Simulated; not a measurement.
# AlBH (doublet): one geometry, many settings at distance B1–H3 = 1.434 Å

Aim: run AlBH (doublet) at one geometry under a spread of methods and options, and see what each costs and gives.

Program: an electronic-structure code, Gaussian basis. Level of theory: the settings change from run to run. These are calculated values, not measurements.

19 further runs of the same task are left out: 4 for a mislabelled method, 12 that didn't finish, 3 set aside as unsound or not needed.

## (1) The geometry

The geometry derives from a PBE0/def2-TZVP stationary point (not a proven minimum). One bond is set to the value named and the two fragments are kept rigid.

3 atoms, charge 0, spin multiplicity 2.

Atoms are counted from 1 here; the program's logs count them from 0.

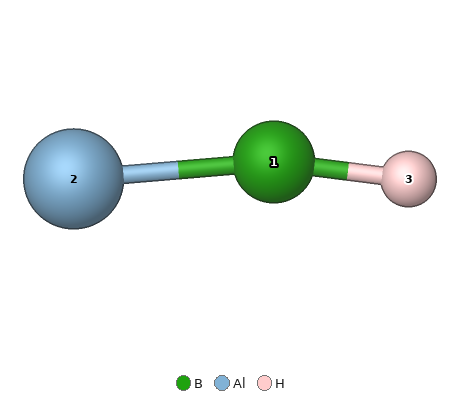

The geometry (boron green, aluminium light blue, hydrogen pink); atoms are numbered from 1 in the order of the file.

## (2) MRCISD+Q(relaxed)(1,4)/6-31G

in.yaml reads:

```yaml
crystal:
  periodic: [false, false, false]
  atoms:
    - {symbol: B, position_ang: [0.000000, -0.106377, 0.236412]}
    - {symbol: Al, position_ang: [0.000000, -0.047746, -1.882963]}
    - {symbol: H, position_ang: [0.000000, 0.154124, 1.646552]}
basis:
  gaussian: {orbitals: 6-31G}
magnetization: {spin_polarized: false, initial_magnetization: 1}
correlation: {method: fic_mrcisd_q_relaxed, electrons: valence, active_space: {window: {electrons: 1, orbitals: 4}, states: [{multiplicity: 2, weights: [1, 1]}]}}
accuracy: high
scf: {lower_state_search: light}
```

Launch:

```
$ dft run in.yaml --threads 1 --pin off --events-out ev --progress --plain --max-ram 2393MiB
```

The program printed, shortened:

```text
Functional definition: HF
  name "HF"
  cite "Fock, Z. Phys. 61, 126 (1930) doi:10.1007/BF01340294"
  parent pbe
[...]
518 factors; integrals over basis functions are off by at most 3.9e-9 eV
[...]
mean field -7265.64475190 eV, -267.0075198015 hartree, gradient 2.0e-8 eV, S^2 0.750000; 9 other end points of the search recorded, 0 dependent functions left out
reference -7265.64475190 eV, -267.0075198015 hartree; 10, 9 occupied and 14, 15 virtual orbitals, 518 factors
state -7265.64135079 eV, -267.0073948130 hartree
state -7265.62865970 eV, -267.0069284241 hartree
contracted CI cycle   1: correlation 0.00000000 eV, 0.0000000000 hartree, residual 8.80e0 eV
contracted CI cycle   2: correlation -2.25288507 eV, -0.0827919993 hartree, residual 1.91e0 eV
contracted CI cycle   3: correlation -2.39505380 eV, -0.0880166038 hartree, residual 7.01e-1 eV
contracted CI cycle   4: correlation -2.41528509 eV, -0.0887600899 hartree, residual 2.72e-1 eV
contracted CI cycle   5: correlation -2.41884976 eV, -0.0888910891 hartree, residual 1.22e-1 eV
contracted CI cycle   6: correlation -2.41956234 eV, -0.0889172758 hartree, residual 5.79e-2 eV
contracted CI cycle   7: correlation -2.41972202 eV, -0.0889231442 hartree, residual 2.89e-2 eV
contracted CI cycle   8: correlation -2.41975761 eV, -0.0889244522 hartree, residual 1.36e-2 eV
contracted CI cycle   9: correlation -2.41976516 eV, -0.0889247295 hartree, residual 6.01e-3 eV
[...]
contracted CI cycle   6: correlation -2.43014421 eV, -0.0893061525 hartree, residual 6.33e-2 eV
contracted CI cycle   7: correlation -2.43033190 eV, -0.0893130498 hartree, residual 3.00e-2 eV
contracted CI cycle   8: correlation -2.43037009 eV, -0.0893144536 hartree, residual 1.37e-2 eV
contracted CI cycle   9: correlation -2.43037745 eV, -0.0893147239 hartree, residual 5.85e-3 eV
contracted CI cycle  10: correlation -2.43037867 eV, -0.0893147687 hartree, residual 2.36e-3 eV
contracted CI cycle  11: correlation -2.43037887 eV, -0.0893147761 hartree, residual 9.94e-4 eV
contracted CI cycle  12: correlation -2.43037891 eV, -0.0893147775 hartree, residual 4.39e-4 eV
contracted CI cycle  13: correlation -2.43037891 eV, -0.0893147777 hartree, residual 1.59e-4 eV
contracted CI cycle  14: correlation -2.43037891 eV, -0.0893147777 hartree, residual 7.72e-5 eV
contracted CI cycle  15: correlation -2.43037891 eV, -0.0893147778 hartree, residual 4.21e-5 eV
contracted CI cycle  16: correlation -2.43037892 eV, -0.0893147778 hartree, residual 1.79e-5 eV
contracted CI cycle  17: correlation -2.43037892 eV, -0.0893147778 hartree, residual 6.38e-6 eV
contracted CI cycle  18: correlation -2.43037892 eV, -0.0893147778 hartree, residual 2.25e-6 eV
contracted CI cycle  19: correlation -2.43037892 eV, -0.0893147778 hartree, residual 8.45e-7 eV
contracted CI cycle  20: correlation -2.43037892 eV, -0.0893147778 hartree, residual 3.02e-7 eV
state -7265.62865970 eV, -267.0069284241 hartree; corrected -7268.31992002 eV, -267.1058304164 hartree
WARN: 2 active orbitals are nearly empty or full. The corrections depend on them more than the energy does, and are more stable in an active space without them
Total energy: -7268.31740168 eV, -267.1057378694 hartree
```

It took 2.1 s on 1 thread of Arm Neoverse N1, shared host.

From the report: 2 determinants; active occupations (of the averaged states) 0.50, 0.50, 0.00, 0.00. The report marks this result as in doubt.

## (3) CASCI(3,4)/6-31G*

in.yaml reads:

```yaml
crystal:
  periodic: [false, false, false]
  atoms:
    - {symbol: B, position_ang: [0.000000, -0.106377, 0.236412]}
    - {symbol: Al, position_ang: [0.000000, -0.047746, -1.882963]}
    - {symbol: H, position_ang: [0.000000, 0.154124, 1.646552]}
basis:
  gaussian: {orbitals: "6-31G*"}
magnetization: {spin_polarized: false, initial_magnetization: 1}
correlation: {active_space: {window: {electrons: 3, orbitals: 4}, fixed_orbitals: true}}
```

Launched as before.

The program printed:

```text
Functional definition: HF
  name "HF"
  cite "Fock, Z. Phys. 61, 126 (1930) doi:10.1007/BF01340294"
  parent pbe
  exchange = exact_x
  correlation = 0
336 factors; integrals over basis functions are off by at most 1.3e-3 eV
mean field evaluation 1: about -7265.2374 eV, gradient 8.2e0 eV
mean field evaluation 2: about -7265.2457 eV, gradient 8.3e0 eV
mean field evaluation 4: about -7266.0063 eV, gradient 1.3e0 eV
mean field evaluation 8: about -7266.0543 eV, gradient 1.8e-1 eV
mean field evaluation 16: about -7266.0564 eV, gradient 1.1e-1 eV
mean field evaluation 32: about -7266.0692 eV, gradient 7.5e-4 eV
mean field evaluation 64: about -7264.7344 eV, gradient 9.2e0 eV
mean field evaluation 96: about -7266.0598 eV, gradient 6.6e-1 eV
mean field evaluation 128: about -7264.8783 eV, gradient 4.7e0 eV
mean field -7266.06917443 eV, -267.0231170415 hartree, gradient 4.7e-9 eV, S^2 0.750000; 9 other end points of the search recorded, 0 dependent functions left out
reference -7266.06917443 eV, -267.0231170415 hartree; 10, 9 occupied and 26, 27 virtual orbitals, 336 factors
state -7266.22644796 eV, -267.0288967375 hartree
Total energy: -7266.22644796 eV, -267.0288967375 hartree
```

It took 0.97 s on 1 thread of Arm Neoverse N1, shared host.

From the report: 12 determinants; active occupations 1.96, 1.00, 0.02, 0.02.

## (4) BCCD(T) on ROHF/6-31G

in.yaml, as its differences from that of step 3:

```diff
@@ -7,4 +7,5 @@
 basis:
-  gaussian: {orbitals: "6-31G*"}
+  gaussian: {orbitals: 6-31G}
 magnetization: {spin_polarized: false, initial_magnetization: 1}
-correlation: {active_space: {window: {electrons: 3, orbitals: 4}, fixed_orbitals: true}}
+correlation: {method: bccd_t, electrons: all}
+output: {forces: true}
```

Same command.

The program printed, shortened:

```text
Functional definition: HF
  name "HF"
  cite "Fock, Z. Phys. 61, 126 (1930) doi:10.1007/BF01340294"
  parent pbe
[...]
296 factors; integrals over basis functions are off by at most 3.0e-4 eV
[...]
mean field -7265.64472744 eV, -267.0075189024 hartree, gradient 8.0e-7 eV, S^2 0.750000; 12 other end points of the search recorded, 0 dependent functions left out
[...]
determinant -7265.64472744 eV, -267.0075189024 hartree, with singles and doubles -7268.33612979 eV, -267.1064261144 hartree
determinant -7265.63003095 eV, -267.0069788166 hartree, with singles and doubles -7268.33757653 eV, -267.1064792812 hartree
determinant -7263.83624049 eV, -266.9410582331 hartree, with singles and doubles -7267.04180484 eV, -267.0588605499 hartree
determinant -7263.81898219 eV, -266.9404240021 hartree, with singles and doubles -7267.03633101 eV, -267.0586593906 hartree
determinant -7265.64472744 eV, -267.0075189024 hartree, with singles and doubles -7268.33694592 eV, -267.1064561070 hartree
determinant -7265.63003095 eV, -267.0069788166 hartree, with singles and doubles -7268.33761461 eV, -267.1064806809 hartree
reference -7265.63003095 eV, -267.0069788166 hartree; 10, 9 occupied and 14, 15 virtual orbitals, 296 factors
second order -1.87041560 eV of doubles, -0.01949127 eV of singles
cycle   1  -2.70912714 eV  change   -1.5e-3 eV  update   5.5e-3
[...]
cycle  17  -2.70585161 eV  change    2.2e-7 eV  update   1.9e-6
perturbative correction -0.06759195 eV, -0.0024839584 hartree
[...]
Total energy: -7268.40347452 eV, -267.1089009878 hartree
Atom 0 at     0.000000    -0.106377     0.236412 Å, force    -0.000000     0.425809     3.822082 eV/Å
Atom 1 at     0.000000    -0.047746    -1.882963 Å, force    -0.000000     0.049826    -1.086566 eV/Å
Atom 2 at     0.000000     0.154124     1.646552 Å, force     0.000000    -0.475635    -2.735516 eV/Å
Dipole moment:     0.000000    -0.069456     0.097029 e Å
```

It took 7 s on 1 thread of Arm Neoverse N1, shared host.

From the report: correlation -2.7734 eV; largest double amplitude 0.10.

## (5) CCSDT on UHF/6-31G

in.yaml reads:

```yaml
crystal:
  periodic: [false, false, false]
  atoms:
    - {symbol: B, position_ang: [0.000000, -0.106377, 0.236412]}
    - {symbol: Al, position_ang: [0.000000, -0.047746, -1.882963]}
    - {symbol: H, position_ang: [0.000000, 0.154124, 1.646552]}
basis:
  gaussian: {orbitals: 6-31G, fitting: {mean_field: def2-universal-jkfit}, point_charges: [{charge: -1.00, position_ang: [2.779, 0.402, 0.893]}]}
magnetization: {spin_polarized: true, initial_magnetization: 1}
correlation: {method: ccsdt, electrons: outside_noble_gas}
output: {forces: true}
```

Launched as before.

The program printed, shortened:

```text
Functional definition: HF
  name "HF"
  cite "Fock, Z. Phys. 61, 126 (1930) doi:10.1007/BF01340294"
  parent pbe
[...]
221 factors; integrals over basis functions are off by at most 9.1e-2 eV
[...]
mean field -7266.35952687 eV, -267.0337872970 hartree, gradient 1.3e-6 eV, S^2 0.897538; 15 other end points of the search recorded, 0 dependent functions left out
determinant -7266.35952687 eV, -267.0337872970 hartree, with singles and doubles -7268.84061742 eV, -267.1249656930 hartree
determinant -7266.35182925 eV, -267.0335044147 hartree, with singles and doubles -7268.84678939 eV, -267.1251925089 hartree
determinant -7265.88847585 eV, -267.0164764913 hartree, with singles and doubles -7268.45046193 eV, -267.1106277433 hartree
determinant -7265.02336901 eV, -266.9846844013 hartree, with singles and doubles -7267.57879794 eV, -267.0785946823 hartree
[...]
determinant -7265.88847585 eV, -267.0164764913 hartree, with singles and doubles -7268.45011012 eV, -267.1106148146 hartree
6 core orbitals not correlated: weight in the atoms' cores, before any rotation towards them, 1.000 or more for the frozen orbitals, at most 0.000 for the correlated occupied ones
reference -7266.35182925 eV, -267.0335044147 hartree; 4, 3 occupied and 14, 15 virtual orbitals, 221 factors
second order -1.69857285 eV of doubles, -0.00000000 eV of singles
cycle   1  -2.15911733 eV  change   -4.6e-1 eV  update   8.1e-2
[...]
cycle  43  -2.59038508 eV  change   -2.4e-9 eV  update   6.0e-8
[...]
Total energy: -7268.94221432 eV, -267.1286993104 hartree
Atom 0 at     0.000000    -0.106377     0.236412 Å, force     0.626193     0.627877     3.941029 eV/Å
Atom 1 at     0.000000    -0.047746    -1.882963 Å, force     0.110656     0.044144    -0.739726 eV/Å
Atom 2 at     0.000000     0.154124     1.646552 Å, force    -0.197602    -0.557185    -2.889238 eV/Å
Dipole moment:     0.280052     0.052097     0.572809 e Å
```

Run time: 11 s. Hardware: 1 thread of Arm Neoverse N1, shared host.

From the report: ⟨S²⟩ of the determinant 0.838 (pure doublet: 0.75); correlation -2.5904 eV; T1 0.052; largest double amplitude 0.10.

## (6) CCSDT on UHF/6-31G

in.yaml reads:

```yaml
crystal:
  periodic: [false, false, false]
  atoms:
    - {symbol: B, position_ang: [0.000000, -0.106377, 0.236412]}
    - {symbol: Al, position_ang: [0.000000, -0.047746, -1.882963]}
    - {symbol: H, position_ang: [0.000000, 0.154124, 1.646552]}
basis:
  gaussian: {orbitals: 6-31G}
magnetization: {spin_polarized: true, initial_magnetization: 1}
correlation: {method: ccsdt, electrons: all}
accuracy: high
scf: {lower_state_search: light}
```

The command is unchanged.

The program printed, shortened:

```text
Functional definition: HF
  name "HF"
  cite "Fock, Z. Phys. 61, 126 (1930) doi:10.1007/BF01340294"
  parent pbe
[...]
518 factors; integrals over basis functions are off by at most 3.9e-9 eV
[...]
mean field -7265.77157807 eV, -267.0121805773 hartree, gradient 2.4e-8 eV, S^2 1.169153; 30 other end points of the search recorded, 0 dependent functions left out
determinant -7265.77157807 eV, -267.0121805773 hartree, with singles and doubles -7268.30060229 eV, -267.1051205029 hartree
determinant -7265.76568533 eV, -267.0119640229 hartree, with singles and doubles -7268.30140196 eV, -267.1051498904 hartree
determinant -7265.72522513 eV, -267.0104771380 hartree, with singles and doubles -7268.30061666 eV, -267.1051210310 hartree
determinant -7265.70807436 eV, -267.0098468591 hartree, with singles and doubles -7268.33729814 eV, -267.1064690506 hartree
[...]
determinant -7265.77157807 eV, -267.0121805773 hartree, with singles and doubles -7268.32998285 eV, -267.1062002189 hartree
determinant -7265.76568533 eV, -267.0119640229 hartree, with singles and doubles -7268.33003749 eV, -267.1062022269 hartree
determinant -7265.72522513 eV, -267.0104771380 hartree, with singles and doubles -7268.33054799 eV, -267.1062209873 hartree
determinant -7265.70807436 eV, -267.0098468591 hartree, with singles and doubles -7268.33705432 eV, -267.1064600906 hartree
determinant -7265.67670657 eV, -267.0086941140 hartree, with singles and doubles -7268.33740112 eV, -267.1064728351 hartree
reference -7265.67670657 eV, -267.0086941140 hartree; 10, 9 occupied and 14, 15 virtual orbitals, 518 factors
second order -1.84868067 eV of doubles, -0.00000000 eV of singles
cycle   1  -2.32330955 eV  change   -4.7e-1 eV  update   8.3e-2
[...]
cycle  57  -2.75424280 eV  change  -5.3e-10 eV  update   1.8e-9
Total energy: -7268.43094937 eV, -267.1099106700 hartree
```

Run time: 42 s. Hardware: 1 thread of Arm Neoverse N1, shared host.

From the report: ⟨S²⟩ of the determinant 0.766 (pure doublet: 0.75); correlation -2.7542 eV; T1 0.022; largest double amplitude 0.12.

## (7) The runs in one table

 † marks a result that the program doubts.

| level | correlated | functions | energy (eV) | time |
| --- | --- | --- | --- | --- |
| MRCISD+Q(relaxed)(1,4)/6-31G (mean of several states) † | valence | 24 | -7268.3174 | 2.1 s |
| CASCI(3,4)/6-31G* |  | 36 | -7266.2264 | 0.97 s |
| BCCD(T) on ROHF/6-31G | all | 24 | -7268.4035 | 7 s |
| CCSDT on UHF/6-31G (beside a point charge) | outside noble gas | 24 | -7268.9422 | 11 s |
| CCSDT on UHF/6-31G | all | 24 | -7268.4309 | 42 s |

## (8) Outcome

| quantity | value |
| --- | --- |
| runs | 5 |
| quickest | CASCI(3,4)/6-31G*, 0.97 s |
| slowest | CCSDT on UHF/6-31G, 42 s |

**Reading.** Total energies in different bases, with other cores or another treatment of relativity can't be set against each other. CCSDT on UHF/6-31G took 43 times as long as CASCI(3,4)/6-31G*; the jobs differ in more than the method.
